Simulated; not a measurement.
## Single-point calculation, with input and output: Ti (part 1 of 2)

System: Ti (slab, 14 atoms in the cell).
Method: DFT PBEsol, scalar-relativistic, plane waves, PAW, spin-polarised.

The structure derives from an entry of the Crystallography Open Database. It belongs to a series of runs on one base structure; here: spin: collinear. Figures and captions count atoms from 1; the log counts them from 0 in places.

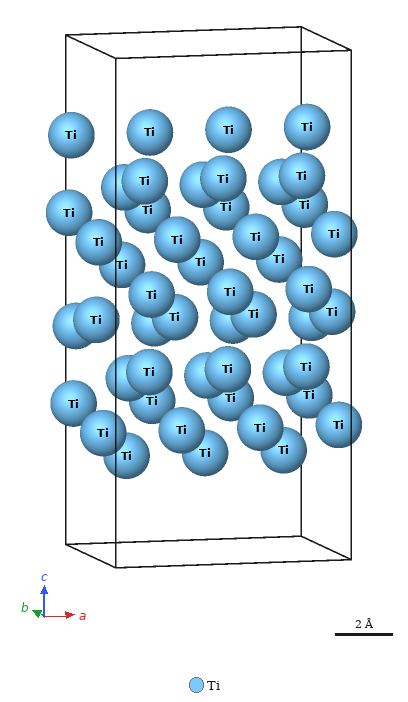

Fig. 1: The structure (spheres-only view of the 3 × 1 repeat of the cell, with the vacuum cut short, seen slightly off an axis). An atom can appear more than once, as a periodic image.

The input
```yaml
crystal:
  lattice:
    - [2.9004352001, 0.0, 0.0]
    - [0.0, 6.805495304, 0.0]
    - [0.0, 0.0, 26.2966374321]
  atoms:
    - { symbol: Ti, position: [0.5, 0.5678666067, 0.2852075677], spin: 1.0 }
    - { symbol: Ti, position: [0.0, 0.2495046676, 0.3281660541], spin: 1.0 }
    - { symbol: Ti, position: [0.0, 0.8403236981, 0.3496452974] }
    - { symbol: Ti, position: [0.5, 0.521961759, 0.3926037838] }
    - { symbol: Ti, position: [0.5, 0.1127807895, 0.4140830271] }
    - { symbol: Ti, position: [0.0, 0.7944188505, 0.4570415135] }
    - { symbol: Ti, position: [0.0, 0.3852378809, 0.4785207568] }
    - { symbol: Ti, position: [0.5, 0.0668759419, 0.5214792432] }
    - { symbol: Ti, position: [0.5, 0.6576949724, 0.5429584865] }
    - { symbol: Ti, position: [0.0, 0.3393330333, 0.5859169729] }
    - { symbol: Ti, position: [0.0, 0.9301520638, 0.6073962162] }
    - { symbol: Ti, position: [0.5, 0.6117901247, 0.6503547026] }
    - { symbol: Ti, position: [0.5, 0.2026091552, 0.6718339459] }
    - { symbol: Ti, position: [0.0, 0.8842472162, 0.7147924323], spin: 1.0 }
basis:
  ecutwfc: 420
kpoints:
  mp_grid: { grid: [12, 5, 1] }
hamiltonian:
  xc: pbesol
scf:
  occupations: { method: gaussian, width: 0.1 }
output:
  forces: true
  stress: true
  eigenvalues: true
  populations: true
  write_density: true
  write_potential: true
  elf: true
  volumetric_format: npy
magnetization:
  spin_polarized: true
efield:
  axis: 3
  dipole_correction: true
  ramp_width: 0.04
```

Command:
```bash
dft run input.yaml --threads 2 --pin off --max-ram 5120MiB --backend cpu --events-out ev --progress --plain --runs-dir out
```

The program's output
```
Engine: dft, x86_64-unknown-linux-gnu
Pseudopotentials: kind: paw
Pseudopotential: Ti, paw, valence charge 12, recommended cutoff 420 eV (normal), Ti.paw
Functional definition: PBEsol
  exchange = pbesol_x
  correlation = pbesol_c
Crystal: 14 atoms, lattice volume = 519.067 Å³
Basis set: ecut = 420 eV, 10125 PW (Γ), exchange–correlation on 40×96×360 points (8 copies of the dense FFT grid, shifted against one another)
Bands: 103, of which v1, the nominal top of the filled ones, is band 84 counted from 1 (83 counted from 0)
Symmetry: 2 space group operations
k-points: 21 of 60 (time reversal used)
Non-local potential: Ti, projectors of the file, l = 0: 3, l = 1: 2, l = 2: 3, l = 3: 1
PAW form: soft (Blöchl's): semilocal exchange-correlation on the pseudo side does not see the compensation charge
PAW frozen core: Ti, regenerated for the run's functional, and the local potential with it (the file was generated under x = pbe(κ = 0.804, μ = 0.2195149727645171), c = pbe(β = 0.06672455060314922))
PAW one-centre angular grid: Ti, 590 points (default); XC on 64 Gauss nodes
Initial density: superposition of atomic densities (neutral atoms: chi_scale 0, normalization atom)
Starting moments: Σ|m| = 3 μB on 3 of 14 sites
Initial wavefunctions: pseudopotential atomic-orbital guess
Functional: x = pbesol(κ = 0.804, μ = 0.12345679012345678), c = pbesol(β = 0.046)
SCF iter   1: F=—  HF=-34640.015914 eV  |F-HF|=—  |Δ(HF+E_count)|=         —  Δρ=3.66e-2 (↑3.66e-2 ↓2.14e-2)  dr2=2.18e2  dr2_m=8.15e-1  M=0.903 μB ∫|m|=1.193 μB  β_m=0.43  ethr=3.10e-3  p=0.000 e·Å  D=8.54e-14 V/Å  ΔV_dip=-0.00 eV  dr2_dipole=5.04e-2  V_vac-E_F(+/−)=8.45/8.45 eV  ⟨swp⟩=10.0  Hψ=21141  notcnv=0
Mixer restart at iter 1: flushing history
efield: sawtooth ramp at fractional position 0.9800 (placed from the atoms, in the widest stretch of the axis that holds none; the zero of the levels goes with the place), width 0.0400; the density the first Hamiltonian is built on has a dipole p = 0.000 e·Å; the dipole correction subtracts the counter field D = 8.54e-14 V/Å, which shifts the + side's vacuum level by -0.00 eV against the − side's; the planar-averaged density in the ramp window peaks in size at 1.8e-6 e/Å³
preconditioner: auto → LDOS  [metal: Δε(μ)=0.005 eV  Ē_g=2.730 eV  σ=0.100 eV  W_gap=0.03  n_scr=84 (ndim 8)  ℏωp=12.2 eV  f_vac=0.459  D(μ)=20.75/eV (n_scr^D=168)]
spin=Collinear: LDOS preconditioning applied to the charge; magnetization (m = ρ↑ − ρ↓) channel mixes plain (no charge-response kernel on spin).
SCF iter   2: F=—  HF=-34631.977039 eV  |F-HF|=—  |Δ(HF+E_count)|=    8.04e0  Δρ=2.04e-2 (↑2.04e-2 ↓1.27e-2)  dr2=7.85e1  dr2_m=2.89e-1  M=0.671 μB ∫|m|=1.088 μB  β_m=0.49  ethr=3.10e-3  p=-0.004 e·Å  D=-1.23e-3 V/Å  ΔV_dip=0.03 eV  dr2_dipole=1.90e-2  V_vac-E_F(+/−)=6.06/6.03 eV  ⟨swp⟩=4.3  Hψ=8797  notcnv=0  defer=229
density mixer auto → msr1: a metal under ldos (density of states about μ 3.28 of a free-electron gas's, 84 screened modes)
SCF iter   3: F=—  HF=-34628.963306 eV  |F-HF|=—  |Δ(HF+E_count)|=    3.01e0  Δρ=5.93e-3 (↑5.93e-3 ↓5.84e-3)  dr2=6.59e0  dr2_m=1.53e-2  M=0.370 μB ∫|m|=0.728 μB  β_m=0.51  ethr=3.10e-3  p=-0.003 e·Å  D=-1.22e-3 V/Å  ΔV_dip=0.03 eV  dr2_dipole=3.74e-2  V_vac-E_F(+/−)=2.53/2.50 eV  ⟨swp⟩=7.3  Hψ=15626  notcnv=0  defer=242
SCF iter   4: F=—  HF=-34628.663408 eV  |F-HF|=—  |Δ(HF+E_count)|=   3.00e-1  Δρ=3.14e-3 (↑3.14e-3 ↓2.82e-3)  dr2=1.61e-1  dr2_m=1.50e-2  M=0.365 μB ∫|m|=0.684 μB  β_m=0.67  ethr=3.10e-3  p=-0.003 e·Å  D=-1.09e-3 V/Å  ΔV_dip=0.03 eV  dr2_dipole=4.25e-3  V_vac-E_F(+/−)=3.33/3.30 eV  ⟨swp⟩=3.4  Hψ=5702  notcnv=0  defer=262
SCF iter   5: F=—  HF=-34628.676846 eV  |F-HF|=—  |Δ(HF+E_count)|=   1.34e-2  Δρ=1.31e-3 (↑1.31e-3 ↓9.30e-4)  dr2=4.74e-2  dr2_m=2.51e-3  M=0.316 μB ∫|m|=0.557 μB  β_m=0.67  ethr=9.59e-5  p=-0.002 e·Å  D=-8.09e-4 V/Å  ΔV_dip=0.02 eV  dr2_dipole=3.45e-6  V_vac-E_F(+/−)=3.41/3.39 eV  ⟨swp⟩=3.7  Hψ=7043  notcnv=0  defer=265
SCF iter   6: F=—  HF=-34628.677058 eV  |F-HF|=—  |Δ(HF+E_count)|=   2.13e-4  Δρ=5.54e-4 (↑4.52e-4 ↓5.54e-4)  dr2=2.30e-2  dr2_m=5.72e-4  M=0.284 μB ∫|m|=0.487 μB  β_m=0.69  ethr=2.82e-5  p=-0.002 e·Å  D=-5.56e-4 V/Å  ΔV_dip=0.01 eV  dr2_dipole=5.05e-4  V_vac-E_F(+/−)=3.47/3.46 eV  ⟨swp⟩=2.2  Hψ=5466  notcnv=0  defer=253
SCF iter   7: F=—  HF=-34628.676911 eV  |F-HF|=—  |Δ(HF+E_count)|=   1.48e-4  Δρ=2.80e-4 (↑2.80e-4 ↓2.61e-4)  dr2=3.33e-3  dr2_m=2.34e-4  M=0.261 μB ∫|m|=0.435 μB  β_m=0.82  ethr=1.37e-5  p=-0.001 e·Å  D=-3.32e-4 V/Å  ΔV_dip=0.01 eV  dr2_dipole=8.07e-5  V_vac-E_F(+/−)=3.55/3.54 eV  ⟨swp⟩=2.1  Hψ=4776  notcnv=0  defer=253
SCF iter   8: F=—  HF=-34628.677260 eV  |F-HF|=—  |Δ(HF+E_count)|=   3.49e-4  Δρ=1.91e-4 (↑1.68e-4 ↓1.91e-4)  dr2=1.86e-3  dr2_m=9.39e-5  M=0.224 μB ∫|m|=0.365 μB  β_m=0.84  ethr=1.98e-6  p=-0.000 e·Å  D=-7.52e-5 V/Å  ΔV_dip=0.00 eV  dr2_dipole=3.01e-5  V_vac-E_F(+/−)=3.61/3.61 eV  ⟨swp⟩=3.4  Hψ=6522  notcnv=0  defer=253
SCF iter   9: F=—  HF=-34628.677302 eV  |F-HF|=—  |Δ(HF+E_count)|=   4.28e-5  Δρ=1.27e-4 (↑1.27e-4 ↓1.21e-4)  dr2=3.97e-4  dr2_m=5.81e-5  M=0.199 μB ∫|m|=0.326 μB  β_m=0.92  ethr=1.11e-6  p=-0.000 e·Å  D=-8.75e-6 V/Å  ΔV_dip=0.00 eV  dr2_dipole=2.85e-7  V_vac-E_F(+/−)=3.61/3.60 eV  ⟨swp⟩=2.0  Hψ=5175  notcnv=0  defer=253
SCF iter  10: F=—  HF=-34628.677404 eV  |F-HF|=—  |Δ(HF+E_count)|=   1.01e-4  Δρ=1.14e-4 (↑1.14e-4 ↓1.01e-4)  dr2=1.23e-4  dr2_m=3.31e-5  M=0.159 μB ∫|m|=0.266 μB  β_m=0.85  ethr=2.37e-7  p=0.000 e·Å  D=2.80e-5 V/Å  ΔV_dip=-0.00 eV  dr2_dipole=7.36e-6  V_vac-E_F(+/−)=3.60/3.60 eV  ⟨swp⟩=3.3  Hψ=7764  notcnv=0  defer=253
SCF iter  11: F=—  HF=-34628.677466 eV  |F-HF|=—  |Δ(HF+E_count)|=   6.21e-5  Δρ=7.29e-5 (↑6.78e-5 ↓7.29e-5)  dr2=4.52e-5  dr2_m=1.84e-5  M=0.116 μB ∫|m|=0.204 μB  β_m=0.87  ethr=7.34e-8  p=0.000 e·Å  D=2.82e-5 V/Å  ΔV_dip=-0.00 eV  dr2_dipole=8.29e-7  V_vac-E_F(+/−)=3.59/3.59 eV  ⟨swp⟩=3.6  Hψ=8998  notcnv=0  defer=253
SCF iter  12: F=—  HF=-34628.677505 eV  |F-HF|=—  |Δ(HF+E_count)|=   3.90e-5  Δρ=5.67e-5 (↑5.67e-5 ↓5.24e-5)  dr2=1.90e-5  dr2_m=1.17e-5  M=0.089 μB ∫|m|=0.163 μB  β_m=0.93  ethr=2.69e-8  p=0.000 e·Å  D=3.61e-5 V/Å  ΔV_dip=-0.00 eV  dr2_dipole=6.20e-8  V_vac-E_F(+/−)=3.60/3.60 eV  ⟨swp⟩=3.8  Hψ=9040  notcnv=0  defer=253
SCF iter  13: F=—  HF=-34628.677551 eV  |F-HF|=—  |Δ(HF+E_count)|=   4.62e-5  Δρ=4.42e-5 (↑3.46e-5 ↓4.42e-5)  dr2=1.27e-5  dr2_m=5.76e-6  M=0.047 μB ∫|m|=0.101 μB  β_m=0.97  ethr=1.13e-8  p=0.000 e·Å  D=2.60e-5 V/Å  ΔV_dip=-0.00 eV  dr2_dipole=2.38e-8  V_vac-E_F(+/−)=3.59/3.60 eV  ⟨swp⟩=4.7  Hψ=9799  notcnv=0  defer=253
SCF iter  14: F=—  HF=-34628.677571 eV  |F-HF|=—  |Δ(HF+E_count)|=   2.03e-5  Δρ=2.90e-5 (↑2.90e-5 ↓2.40e-5)  dr2=4.12e-6  dr2_m=2.77e-6  M=0.018 μB ∫|m|=0.054 μB  β_m=0.98  ethr=7.59e-9  p=0.000 e·Å  D=9.71e-6 V/Å  ΔV_dip=-0.00 eV  dr2_dipole=1.00e-7  V_vac-E_F(+/−)=3.59/3.59 eV  ⟨swp⟩=4.6  Hψ=9623  notcnv=0  defer=253
SCF iter  15: F=—  HF=-34628.677579 eV  |F-HF|=—  |Δ(HF+E_count)|=   7.48e-6  Δρ=1.79e-5 (↑1.47e-5 ↓1.79e-5)  dr2=1.31e-6  dr2_m=1.07e-6  M=-0.000 μB ∫|m|=0.022 μB  β_m=0.99  ethr=2.45e-9  p=-0.000 e·Å  D=-4.25e-6 V/Å  ΔV_dip=0.00 eV  dr2_dipole=5.83e-8  V_vac-E_F(+/−)=3.59/3.59 eV  ⟨swp⟩=4.8  Hψ=10017  notcnv=0  defer=253
SCF iter  16: F=—  HF=-34628.677581 eV  |F-HF|=—  |Δ(HF+E_count)|=   2.58e-6  Δρ=1.14e-5 (↑1.04e-5 ↓1.14e-5)  dr2=1.42e-6  dr2_m=3.33e-7  M=-0.007 μB ∫|m|=0.012 μB  β_m=1.00  ethr=7.82e-10  p=-0.000 e·Å  D=-7.56e-6 V/Å  ΔV_dip=0.00 eV  dr2_dipole=3.69e-8  V_vac-E_F(+/−)=3.59/3.59 eV  ⟨swp⟩=4.8  Hψ=9917  notcnv=0  defer=253
SCF iter  17: F=—  HF=-34628.677582 eV  |F-HF|=—  |Δ(HF+E_count)|=   5.93e-7  Δρ=6.73e-6 (↑6.73e-6 ↓6.23e-6)  dr2=3.66e-7  dr2_m=1.46e-7  M=-0.008 μB ∫|m|=0.010 μB  β_m=1.00  ethr=7.82e-10  p=-0.000 e·Å  D=-7.63e-6 V/Å  ΔV_dip=0.00 eV  dr2_dipole=4.05e-9  V_vac-E_F(+/−)=3.59/3.59 eV  ⟨swp⟩=3.9  Hψ=8439  notcnv=0  defer=253
SCF iter  18: F=—  HF=-34628.677582 eV  |F-HF|=—  |Δ(HF+E_count)|=   4.15e-7  Δρ=4.42e-6 (↑4.42e-6 ↓4.16e-6)  dr2=1.23e-7  dr2_m=6.95e-8  M=-0.005 μB ∫|m|=0.007 μB  β_m=1.00  ethr=2.18e-10  p=-0.000 e·Å  D=-3.64e-6 V/Å  ΔV_dip=0.00 eV  dr2_dipole=4.44e-9  V_vac-E_F(+/−)=3.59/3.59 eV  ⟨swp⟩=3.5  Hψ=8752  notcnv=0  defer=253
SCF iter  19: F=—  HF=-34628.677583 eV  |F-HF|=—  |Δ(HF+E_count)|=   2.02e-7  Δρ=2.83e-6 (↑2.77e-6 ↓2.83e-6)  dr2=4.14e-8  dr2_m=3.07e-8  M=-0.003 μB ∫|m|=0.005 μB  β_m=1.00  ethr=7.30e-11  p=-0.000 e·Å  D=-1.28e-6 V/Å  ΔV_dip=0.00 eV  dr2_dipole=4.48e-10  V_vac-E_F(+/−)=3.59/3.59 eV  ⟨swp⟩=4.2  Hψ=9557  notcnv=0  defer=253
SCF iter  20: F=—  HF=-34628.677583 eV  |F-HF|=—  |Δ(HF+E_count)|=   9.79e-8  Δρ=1.56e-6 (↑1.34e-6 ↓1.56e-6)  dr2=1.34e-8  dr2_m=7.71e-9  M=-0.000 μB ∫|m|=0.003 μB  β_m=1.00  ethr=2.47e-11  p=0.000 e·Å  D=1.25e-6 V/Å  ΔV_dip=-0.00 eV  dr2_dipole=1.85e-10  V_vac-E_F(+/−)=3.59/3.59 eV  ⟨swp⟩=4.9  Hψ=10326  notcnv=0  defer=253
SCF iter  21: F=—  HF=-34628.677583 eV  |F-HF|=—  |Δ(HF+E_count)|=   1.35e-8  Δρ=1.19e-6 (↑1.19e-6 ↓1.03e-6)  dr2=1.08e-8  dr2_m=4.11e-9  M=0.000 μB ∫|m|=0.002 μB  β_m=1.00  ethr=7.97e-12  p=0.000 e·Å  D=8.98e-7 V/Å  ΔV_dip=-0.00 eV  dr2_dipole=1.61e-10  V_vac-E_F(+/−)=3.59/3.59 eV  ⟨swp⟩=4.1  Hψ=9264  notcnv=0  defer=253
SCF iter  22: F=—  HF=-34628.677583 eV  |F-HF|=—  |Δ(HF+E_count)|=   5.01e-9  Δρ=8.78e-7 (↑8.73e-7 ↓8.78e-7)  dr2=6.77e-9  dr2_m=2.61e-9  M=0.000 μB ∫|m|=0.002 μB  β_m=1.00  ethr=6.46e-12  p=0.000 e·Å  D=5.28e-7 V/Å  ΔV_dip=-0.00 eV  dr2_dipole=3.77e-13  V_vac-E_F(+/−)=3.59/3.59 eV  ⟨swp⟩=3.5  Hψ=8771  notcnv=0  defer=253
SCF iter  23: F=—  HF=-34628.677583 eV  |F-HF|=—  |Δ(HF+E_count)|=   4.53e-9  Δρ=6.83e-7 (↑6.50e-7 ↓6.83e-7)  dr2=5.26e-9  dr2_m=1.46e-9  M=0.000 μB ∫|m|=0.001 μB  β_m=1.00  ethr=4.03e-12  p=0.000 e·Å  D=1.70e-8 V/Å  ΔV_dip=-0.00 eV  dr2_dipole=1.62e-11  V_vac-E_F(+/−)=3.59/3.59 eV  ⟨swp⟩=3.8  Hψ=9016  notcnv=0  defer=249
SCF iter  24: F=—  HF=-34628.677583 eV  |F-HF|=—  |Δ(HF+E_count)|=   1.53e-9  Δρ=4.30e-7 (↑4.30e-7 ↓4.05e-7)  dr2=2.43e-9  dr2_m=5.08e-10  M=0.000 μB ∫|m|=0.001 μB  β_m=1.00  ethr=3.13e-12  p=-0.000 e·Å  D=-1.38e-7 V/Å  ΔV_dip=0.00 eV  dr2_dipole=2.56e-11  V_vac-E_F(+/−)=3.59/3.59 eV  ⟨swp⟩=26.2  Hψ=37219  notcnv=0
SCF iter  25: F=—  HF=-34628.677583 eV  |F-HF|=—  |Δ(HF+E_count)|=   2.43e-9  Δρ=3.35e-7 (↑2.95e-7 ↓3.35e-7)  dr2=8.52e-10  dr2_m=3.27e-10  M=0.000 μB ∫|m|=0.001 μB  β_m=1.00  ethr=1.45e-12  p=-0.000 e·Å  D=-2.50e-7 V/Å  ΔV_dip=0.00 eV  dr2_dipole=2.74e-12  V_vac-E_F(+/−)=3.59/3.59 eV  ⟨swp⟩=9.4  Hψ=22577  notcnv=0
SCF iter  26: F=—  HF=-34628.677583 eV  |F-HF|=—  |Δ(HF+E_count)|=   1.58e-9  Δρ=2.85e-7 (↑2.85e-7 ↓2.23e-7)  dr2=6.45e-10  dr2_m=2.20e-10  M=0.000 μB ∫|m|=0.001 μB  β_m=1.00  ethr=1.00e-12  p=-0.000 e·Å  D=-1.77e-7 V/Å  ΔV_dip=0.00 eV  dr2_dipole=2.04e-12  V_vac-E_F(+/−)=3.59/3.59 eV  ⟨swp⟩=9.2  Hψ=22094  notcnv=0
SCF iter  27: F=-34628.677583 eV  HF=-34628.677583 eV  |F-HF|=2.11e-10  |Δ(HF+E_count)|=  5.97e-10  Δρ=2.07e-7 (↑1.80e-7 ↓2.07e-7)  dr2=4.47e-10  dr2_m=1.24e-10  M=0.000 μB ∫|m|=0.000 μB  ethr=1.00e-12  p=-0.000 e·Å  D=-6.27e-8 V/Å  ΔV_dip=0.00 eV  dr2_dipole=7.43e-15  V_vac-E_F(+/−)=3.59/3.59 eV  ⟨swp⟩=9.1  Hψ=22119  notcnv=0
SCF 1 converged in 27 iterations: F = -34628.677583 eV  dr2 = 4.47e-10
  greatest PAW one-centre occupation: 0.999 electrons in one spin orbital (limit 2), on the Ti atom at site 10 (counted from 0), in its partial waves of l = 0
```

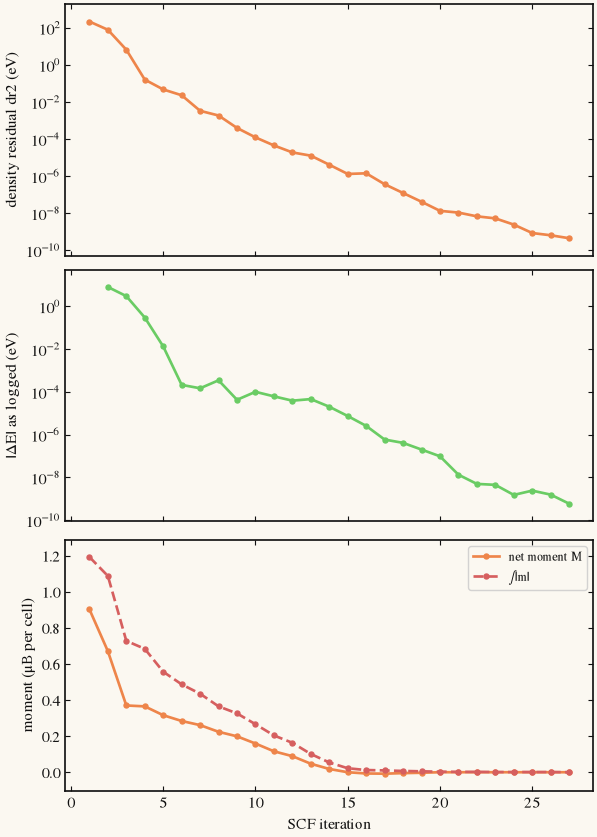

Fig. 2: Convergence of the self-consistent field: density residual dr2, size of the energy change and magnetic moment against the SCF iteration. The residual falls almost steadily, with no more than small rises. The net moment goes from 0.9 to 0.0 μB per cell, and ∫|m| falls to zero.

The PBEsol single point behind this (14 atoms in its input) took 3.6 min on 2 threads of Intel Xeon Platinum 8559C (Emerald Rapids), with a peak memory of 2 GiB. The host was shared with other jobs. The program was a development build.
